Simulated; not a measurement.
# Vibrations at H_i in Na2WO4 (Fd-3m)

Aim: the vibrational modes that H_i brings to Na2WO4 (Fd-3m) at charge +1. Model: a cell of 56 host atoms with 1 H put in, relaxed beforehand.

Program: an electronic-structure code. Level of theory: plane-wave PAW DFT, PBEsol; finite-displacement force constants among the atoms nearest to a defect, the others at rest. Results are calculated unless marked as measured.

### 1. Set-up

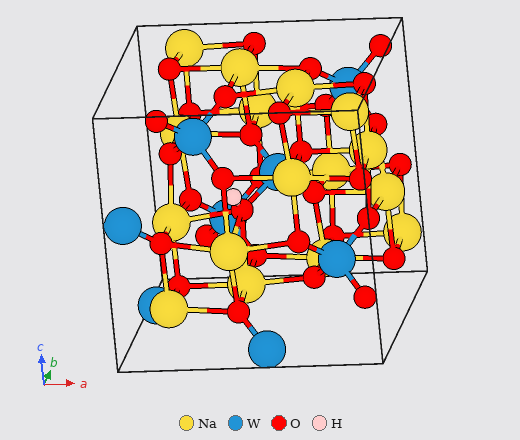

The cell as given, slightly off an axis (sodium yellow, tungsten blue, oxygen red, hydrogen pink).

The cell holds 57 atoms: 16 Na, 8 W, 32 O and 1 H. Cell: a = 9.109 Å, b = 9.109 Å, c = 9.109 Å, α = 90.0°, β = 90.0°, γ = 90.0°. It derives from Na2WO4 (space group Fd-3m). Nearest the centre at fractional (0.443, 0.443, 0.443): O53 at 0.92 Å, W24 at 1.01 Å, H57 at 1.66 Å, O52 at 2.24 Å, O42 at 2.31 Å, O47 at 2.34 Å, O25 at 3.05 Å, Na9 at 3.08 Å. The cell carries charge +1.

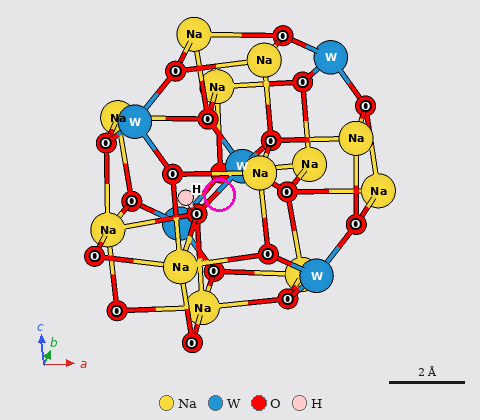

The atoms within 5 Å of the centre. A ring marks the centre wherever it is empty.

The cell's shortest repeat is 9.1 Å.

### 2. Vibrational modes, charge +1

Forces under small displacements give the force constants. A mode that lives on the defect needs only the atoms around it, at up to six displacements each.

The 5 atoms nearest to the defect's light atom are displaced in turn, the others stay at rest.

Contents of phon.qp1/input.yaml:

```yaml
crystal:
  lattice:
    - [9.1091061, 0.0, 0.0]
    - [0.0, 9.1091061, 0.0]
    - [0.0, 0.0, 9.1091061]
  atoms:
    - { symbol: Na, position: [0.11369721887, 0.37335872433, 0.37095686227] }
    - { symbol: Na, position: [0.12638705247, 0.87568773707, 0.87410164635] }
    - { symbol: Na, position: [0.62926953728, 0.37841873966, 0.88234214325] }
    - { symbol: Na, position: [0.63236636025, 0.87702637429, 0.37366028896] }
    - { symbol: Na, position: [0.37510016405, 0.09604021923, 0.34822882137] }
    - { symbol: Na, position: [0.37664849174, 0.63081107105, 0.87938505086] }
    - { symbol: Na, position: [0.87581058788, 0.12732725059, 0.87256980913] }
    - { symbol: Na, position: [0.88021987483, 0.62761483775, 0.37397732125] }
    - { symbol: Na, position: [0.37262709457, 0.3724286159, 0.11949786839] }
    - { symbol: Na, position: [0.37831307644, 0.88327744362, 0.62319359323] }
    - { symbol: Na, position: [0.87921330783, 0.38073679531, 0.62838803976] }
    - { symbol: Na, position: [0.87693942837, 0.87664523538, 0.12295435982] }
    - { symbol: Na, position: [0.12173111539, 0.12599081795, 0.12013795812] }
    - { symbol: Na, position: [0.12378437304, 0.63395052504, 0.62626432816] }
    - { symbol: Na, position: [0.6332228944, 0.1255735797, 0.62197376599] }
    - { symbol: Na, position: [0.62804779254, 0.62825742947, 0.12082909785] }
    - { symbol: W, position: [0.24951947936, 0.25923911384, 0.74653381722] }
    - { symbol: W, position: [0.25348191875, 0.74360235719, 0.25052780887] }
    - { symbol: W, position: [0.74664949681, 0.2512180099, 0.25066743529] }
    - { symbol: W, position: [0.75251195394, 0.75475945286, 0.74925106311] }
    - { symbol: W, position: [0.0046338127, 0.00353335789, 0.49661590199] }
    - { symbol: W, position: [0.00117182148, 0.50197903837, 0.0006539633] }
    - { symbol: W, position: [0.50058875935, 0.00269093287, -0.00694135853] }
    - { symbol: W, position: [0.50680635086, 0.50570643414, 0.50822274727] }
    - { symbol: O, position: [0.36517374199, 0.16531383416, 0.61245240851] }
    - { symbol: O, position: [0.3668863627, 0.62852082752, 0.13916262551] }
    - { symbol: O, position: [0.86063776173, 0.13986315922, 0.13635411792] }
    - { symbol: O, position: [0.86448438127, 0.64141566575, 0.63481628947] }
    - { symbol: O, position: [0.13463175893, 0.37551429724, 0.64063861297] }
    - { symbol: O, position: [0.14292014596, 0.86049931477, 0.13850318915] }
    - { symbol: O, position: [0.63132279142, 0.36548786996, 0.14041952771] }
    - { symbol: O, position: [0.63857758526, 0.86676466937, 0.6349330975] }
    - { symbol: O, position: [0.14263802883, 0.13760070483, 0.85543695289] }
    - { symbol: O, position: [0.14158221508, 0.63036349308, 0.36528098055] }
    - { symbol: O, position: [0.63249551298, 0.137866202, 0.36367285854] }
    - { symbol: O, position: [0.63943959673, 0.64122406865, 0.86233526373] }
    - { symbol: O, position: [0.36360759808, 0.36936296218, 0.86013780327] }
    - { symbol: O, position: [0.36992166924, 0.85222569264, 0.36497794609] }
    - { symbol: O, position: [0.85765373687, 0.36492451003, 0.36556098156] }
    - { symbol: O, position: [0.86625590023, 0.86806749017, 0.86208274101] }
    - { symbol: O, position: [0.38431586614, 0.11617450191, 0.10306367048] }
    - { symbol: O, position: [0.39547603864, 0.62005458639, 0.61742092106] }
    - { symbol: O, position: [0.89226703791, 0.11811534866, 0.6093501889] }
    - { symbol: O, position: [0.88792289568, 0.61466377184, 0.11464039356] }
    - { symbol: O, position: [0.1145861936, 0.38738341615, 0.11290695525] }
    - { symbol: O, position: [0.11925557004, 0.89213738355, 0.61033408293] }
    - { symbol: O, position: [0.62171132695, 0.40149480118, 0.62280000434] }
    - { symbol: O, position: [0.61162818596, 0.89079491203, 0.10975471318] }
    - { symbol: O, position: [0.11848665272, 0.1159326968, 0.38226620605] }
    - { symbol: O, position: [0.11454147851, 0.61532538702, 0.88767170868] }
    - { symbol: O, position: [0.61283842581, 0.11714082121, 0.8798637765] }
    - { symbol: O, position: [0.61204211462, 0.61197474488, 0.38551443267] }
    - { symbol: O, position: [0.38568305073, 0.36537955239, 0.41470037017] }
    - { symbol: O, position: [0.38772558719, 0.8897377855, 0.87925314016] }
    - { symbol: O, position: [0.8882317543, 0.38829797828, 0.88759397533] }
    - { symbol: O, position: [0.89120241353, 0.88898270382, 0.38485262209] }
    - { symbol: H, position: [0.3737016375, 0.28299438033, 0.49563603753] }
  host:
    repeats: [1, 1, 1]
    atoms:
      - { symbol: Na, position: [0.125, 0.375, 0.375] }
      - { symbol: Na, position: [0.125, 0.875, 0.875] }
      # ... 54 more atoms of the perfect host
total_charge: 1
basis:
  ecutwfc: 420
  xc_grid: 2
hamiltonian:
  xc: pbesol
kpoints:
  mp_grid: { grid: [1, 1, 1] }
scf:
  occupations: { method: fermi_dirac, width: 0.01 }
  max_iter: 80
output: {}
checkpoint:
  read: "../qp1.relax_smeared.run"
  write: "../phon.qp1.run"
  compress: false
  write_wavefunctions: false
  write_every: 100000
phonons:
  supercell: [1, 1, 1]
  displaced_sites: [4, 23, 24, 52, 56]
```

On the command line:

```bash
$ dft run input.yaml --threads 4 --pin off --max-ram 7536MiB --backend cpu --events-out ev --progress --plain --runs-dir out
```

Numbers of over 12 decimals in the logs are rounded to 6 here.

The program printed:

```text
[... repeated set-up lines and file paths are left out, and long positions are rounded to six places ...]
Engine: dft, x86_64-unknown-linux-gnu
Pseudopotentials: kind: paw
Pseudopotential: Na, paw, valence charge 9, recommended cutoff 420 eV (normal), Na.paw
Pseudopotential: W, paw, valence charge 14, recommended cutoff 420 eV (normal), W.paw
Pseudopotential: O, paw, valence charge 6, recommended cutoff 420 eV (normal), O.paw
Pseudopotential: H, paw, valence charge 1, recommended cutoff 420 eV (normal), H.paw
Functional definition: PBEsol
  exchange = pbesol_x
  correlation = pbesol_c
Crystal: 57 atoms, lattice volume = 755.835 Å³
Basis set: ecut = 420 eV, 14771 PW (Γ), exchange–correlation on 128×128×128 points (8 copies of the dense FFT grid, shifted against one another)
Bands: 281, of which v1, the nominal top of the filled ones, is band 224 counted from 1 (223 counted from 0)
Symmetry: 1 space group operations
k-points: 1
Non-local potential: Na, projectors of the file, l = 0: 3, l = 1: 2, l = 2: 1
Non-local potential: W, projectors of the file, l = 0: 3, l = 1: 2, l = 2: 2, l = 3: 1
Non-local potential: O, projectors of the file, l = 0: 2, l = 1: 2, l = 2: 1
Non-local potential: H, projectors of the file, l = 0: 2, l = 1: 1
PAW form: soft (Blöchl's): semilocal exchange-correlation on the pseudo side does not see the compensation charge
PAW frozen core: Na, regenerated for the run's functional, and the local potential with it (the file was generated under x = pbe(κ = 0.804, μ = 0.219515), c = pbe(β = 0.066725))
PAW frozen core: W, regenerated for the run's functional, and the local potential with it (the file was generated under x = pbe(κ = 0.804, μ = 0.219515), c = pbe(β = 0.066725))
PAW frozen core: O, regenerated for the run's functional, and the local potential with it (the file was generated under x = pbe(κ = 0.804, μ = 0.219515), c = pbe(β = 0.066725))
PAW one-centre angular grid: Na, 110 points (default); XC on 64 Gauss nodes
PAW one-centre angular grid: W, 590 points (default); XC on 64 Gauss nodes
PAW one-centre angular grid: O, 110 points (default); XC on 64 Gauss nodes
PAW one-centre angular grid: H, 110 points (default); XC on 64 Gauss nodes
Initial density: read from a saved state, or passed on in memory by an earlier SCF of this step, an earlier step, the calling program or the single point that the run made first
Stability of the state it starts from, as read at its close in the unpolarized treatment: not read negative (Ritz values of 1 − χ₀K, real part plus size of imaginary part, from 1.1 to 1.7, by its mixing steps under no symmetry)
Initial wavefunctions: those read from a saved state, or passed on in memory by an earlier step or the calling program
Functional: x = pbesol(κ = 0.804, μ = 0.123457), c = pbesol(β = 0.046)
iter 1 solved again at ethr=1.74e-11 eV; its pass at ethr=3.10e-3 eV (dr2=7.81e-8 eV) is discarded
SCF iter   1: F=—  HF=-123675.304503 eV  |F-HF|=—  |Δ(HF+E_count)|=         —  Δρ=3.41e-6  dr2=7.87e-8  ethr=1.74e-11  ⟨swp⟩=1.0  Hψ=766  notcnv=0
preconditioner: auto → Resta (q_TF=auto, 2.501 Å⁻¹)  ε∞=3.4  [insulator: Δε(μ)=4.234 eV  Ē_g=16.356 eV  σ=0.010 eV  W_gap=1.00  n_scr=202 (ndim 8)  ℏωp=25.3 eV  f_vac=0.051  D(μ)=0.00/eV (n_scr^D=0)  ε∞_Penn≈3.4]
SCF iter   2: F=—  HF=-123675.304503 eV  |F-HF|=—  |Δ(HF+E_count)|=   4.45e-9  Δρ=1.71e-6  dr2=2.56e-8  ethr=1.74e-11  ⟨swp⟩=2.0  Hψ=409  notcnv=0
SCF iter   3: F=—  HF=-123675.304503 eV  |F-HF|=—  |Δ(HF+E_count)|=   3.99e-9  Δρ=1.05e-6  dr2=1.05e-8  ethr=5.71e-12  ⟨swp⟩=2.0  Hψ=377  notcnv=0
SCF iter   4: F=—  HF=-123675.304503 eV  |F-HF|=—  |Δ(HF+E_count)|=   2.62e-9  Δρ=4.01e-7  dr2=1.23e-9  ethr=2.34e-12  ⟨swp⟩=2.0  Hψ=457  notcnv=0
SCF iter   5: F=—  HF=-123675.304503 eV  |F-HF|=—  |Δ(HF+E_count)|=  5.82e-11  Δρ=1.57e-7  dr2=1.60e-10  ethr=1.00e-12  ⟨swp⟩=2.0  Hψ=378  notcnv=0
[...]
SCF 7 converged in 13 iterations: F = -123675.304465 eV  dr2 = 1.04e-12
[...]
SCF 8 converged in 10 iterations: F = -123675.304500 eV  dr2 = 1.62e-12
[...]
SCF 9 converged in 13 iterations: F = -123675.304481 eV  dr2 = 1.62e-12
[...]
SCF 10 converged in 11 iterations: F = -123675.304463 eV  dr2 = 1.64e-12
[...]
SCF 11 converged in 13 iterations: F = -123675.304466 eV  dr2 = 1.21e-12
[...]
SCF 12 converged in 11 iterations: F = -123675.304470 eV  dr2 = 1.23e-12
[...]
SCF 13 converged in 13 iterations: F = -123675.304470 eV  dr2 = 1.69e-12
[...]
SCF 14 converged in 10 iterations: F = -123675.304488 eV  dr2 = 6.07e-12
[...]
SCF 27 converged in 13 iterations: F = -123675.304314 eV  dr2 = 1.80e-12
[...]
SCF 28 converged in 12 iterations: F = -123675.304291 eV  dr2 = 3.92e-13
[...]
SCF 29 converged in 14 iterations: F = -123675.304314 eV  dr2 = 5.43e-12
[...]
SCF 30 converged in 12 iterations: F = -123675.304304 eV  dr2 = 4.86e-13
[...]
SCF 31 converged in 14 iterations: F = -123675.304308 eV  dr2 = 5.78e-12
SCF converged after 6 iterations
Free energy (F): -123675.304503 eV
Harris-Foulkes:  -123675.304503 eV  (|F-HF|=7.28e-11)
Internal energy: -123675.304503 eV  (E = F + TS)
E sigma→0 (E₀):  -123675.304503 eV
Fermi energy:    6.581366 eV
--- Per-component energies (eV) ---
  E_band       = -5806.338749
  E_kinetic    = 11098.904849
  E_local      = -40192.054503  (includes V_loc(G=0)·N_el)
  E_nonlocal   = 3421.102520
  E_hartree    = 14153.733715
  E_xc         = -5051.819435
  E_vxc        = -5671.687296  (∫ρ·V_xc dr)
  E_paw        = -76411.023401  (= ΣΔE_a)
  E_vpaw       = -2770.149621  (= ΣTr[D̂ρ^β])
  E_aug_tail   = 0.077692  (compensation charges beyond the density's cutoff)
  E_ewald      = -30698.004590
  E_core_change = 3.778651  (= ΣΔE_core)
  E_smearing   = -0.000000  (= −TS)
  E_closure    = -0.000000  (closes the sum)
  E_deformation_potential = 14.278557  (in the stress; not in F)
  Σ components = -123675.304503   (vs F -123675.304503, Δ=0.00e0)
--- Forces (eV/Å), atoms counted from 1 ---
  atom   1  Na     0.00077742     0.00010033     0.00041662
  atom   2  Na    -0.00024798    -0.00085075     0.00019583
  [... 6 atoms left out ...]
  atom   9  Na     0.00056579    -0.00007958     0.00015531
  [... 14 atoms left out ...]
  atom  24  W     -0.00270028    -0.00459810    -0.00069225
  atom  25  O      0.00294819    -0.00016190    -0.00634138
  [... 8 atoms left out ...]
  atom  34  O     -0.00014342    -0.00024517    -0.00026744
  [... 7 atoms left out ...]
  atom  42  O     -0.00274263     0.00149648     0.00148629
  [... 4 atoms left out ...]
  atom  47  O      0.00025699     0.00028909     0.00078633
  [... 4 atoms left out ...]
  atom  52  O      0.00245315     0.00168273    -0.00272589
  atom  53  O      0.00244624     0.00126605     0.00421556
  [... 3 atoms left out ...]
  atom  57  H      0.00382590    -0.00052824    -0.00015648
  max |Σ_I F_I| component: 1.76e-4 eV/Å
--- Band table (eV) ---
  k-point 0: bands = ["-69.1520", "-68.6623", "-68.3901", "-68.3664", [... 273 left out ...] "14.4342", "14.4991", "14.5145", "14.5352"]
--- Phonons: 30 displaced members + reference (amplitude 0.0025 Å, Σ member SCF iterations 362) ---
  symmetry images taken by strict's conditions (phonons.symmetry_images: auto; settled by no image being taken that strict refuses)
  force constants formed among 5 of 57 sites (Na 4, W 23, O 24, O 52, H 56); the other 52 at rest. The modes move the named sites alone.
  the frequencies, the zero-point energy and the sums are of the block with the acoustic sum rule laid on its rows. Row sums over every site: 1.3e-3 eV/Å² at the most
  transpose residual: 6.7e-5 eV/Å²
  largest component of a force at the reference: 6.3e-3 eV/Å on a named site, 3.1e-3 eV/Å on a site at rest
  frequencies among the named sites at Γ of the cell (cm⁻¹): 183.70 191.60 220.28 230.99 231.78 246.02 278.67 313.95 323.90 342.28 690.33 734.14 970.09 1313.52 2227.74
  unstable modes among the named sites: 0
  frequencies as built, with no sum rule (cm⁻¹): 183.71 191.60 220.26 230.97 231.76 246.02 278.67 313.95 323.90 342.28 690.33 734.14 970.09 1313.52 2227.74
  zero-point energy: 0.526870 eV/cell   skipped modes (ω ≤ 0): 0
  not written: the harmonic force-constant file, the file of eigenvectors (these modes' are written with the force constants), the density of states and the dispersion, which are of every site
```

Elapsed: 95 s, on 4 threads of Intel Xeon Platinum 8488C (Sapphire Rapids), shared host; peak memory 1.1 GiB.

Frequencies (cm⁻¹): 184, 192, 220, 231, 232, 246, 279, 314, 324, 342, 690, 734, 970, 1314, 2228.

The highest modes, neighbours within 0.3 cm⁻¹ together, with the atoms that hold the largest share of the mass-weighted motion:

| mode (cm⁻¹) | modes | mostly on | share |
| --- | --- | --- | --- |
| 2228 | 1 | H57 | 0.92 |
| 1314 | 1 | H57 | 0.97 |
| 970 | 1 | H57 | 0.91 |
| 734 | 1 | O25 | 0.81 |
| 690 | 1 | O53 | 0.75 |
| 342 | 1 | W24 and 2 O | 0.94 |
| 324 | 1 | W24 | 0.82 |
| 314 | 1 | W24 | 0.62 |
| 279 | 1 | O25 | 0.90 |
| 246 | 1 | O53 | 0.55 |
| 232 | 1 | Na5 | 0.77 |
| 231 | 1 | 2 O atoms | 0.64 |

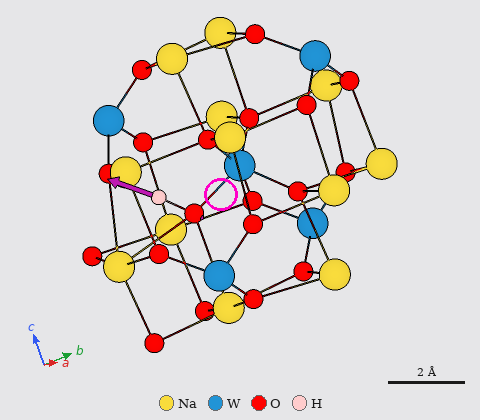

Displacements in the mode at 2228 cm⁻¹; arrows are exaggerated. A ring marks the centre wherever it is empty.

The same force constants with one atom's mass changed (harmonic; one of equivalent atoms and modes; a selection: the three modes with most weight on each atom were tried, and rows pass where the shift fits the atom's share). 0.113 u is the muon, whose zero-point motion makes the harmonic value poor.

| atom | mass (u) | new mass (u) | mode (cm⁻¹) | with the new mass (cm⁻¹) | old over new |
| --- | --- | --- | --- | --- | --- |
| H57 | 1.008 | 0.113 | 2228 | 6410 | 0.348 |
| H57 | 1.008 | 0.113 | 1314 | 3868 | 0.340 |
| H57 | 1.008 | 2.014 | 2228 | 1639 | 1.359 |
| H57 | 1.008 | 2.014 | 1314 | 948 | 1.386 |
| H57 | 1.008 | 2.014 | 970 | 766 | 1.267 |
| H57 | 1.008 | 3.016 | 2228 | 1391 | 1.602 |
| H57 | 1.008 | 3.016 | 1314 | 806 | 1.629 |
| O25 | 15.999 | 17.999 | 734 | 707 | 1.038 |
| O53 | 15.999 | 17.999 | 690 | 658 | 1.048 |
| O25 | 15.999 | 17.999 | 314 | 307 | 1.022 |
| O25 | 15.999 | 17.999 | 279 | 265 | 1.052 |
| O53 | 15.999 | 17.999 | 246 | 239 | 1.028 |
| O53 | 15.999 | 17.999 | 231 | 225 | 1.028 |

### 3. What came out

```yaml
atoms_displaced: 5
highest_modes: 2228, 1314, 970, 734 cm⁻¹
highest_mode_lies_on: H57, share 0.92
```

What this shows: The highest mode among the displaced atoms lies at 2228 cm⁻¹, with a share of 0.92 on H57. More than 3 % above the host's highest zone-centre mode (925 cm⁻¹, from a linear-response run of the host's unit cell, which may be at another functional or a lower cutoff, so it is good to some per cent) lie 2228 cm⁻¹ (H57), 1314 cm⁻¹ (H57), 970 cm⁻¹ (H57). A mode above the host's spectrum can't spread into the crystal, and holding atoms can only lower the highest mode, so that one is local unless the host has higher modes off the zone centre. In the relaxed cell the nearest neighbours of H57 are O53 at 1.06 Å, O25 at 1.51 Å and Na5 at 2.17 Å. Deuterium moves the 2228 cm⁻¹ mode to 1639 cm⁻¹, a ratio of 1.359 against √2 = 1.414 for a hydrogen on a fixed wall. These values are harmonic: anharmonicity lowers a free stretch of hydrogen by some per cent, and for hydrogen in a short hydrogen bond or a bridge it is much larger. Limits: harmonic modes at zero temperature, the far atoms held, one cell of 57 atoms sampled at the zone centre, and PBEsol's own bond lengths, which move frequencies by a few per cent.

[Logs are printed without paths, hosts, clocks, repeated set-up lines and the standing remarks that a program may print on its own settings, such as how far it seeks lower states.]

[Hosts, paths, dates, database ids (printed as entryN), source tags and the programs' standing remarks are cut or masked in the printed files.]

[For some hosts the program warned that the k-mesh of the response run may be too coarse for force constants and the static dielectric constant; such warnings are not shown here.]
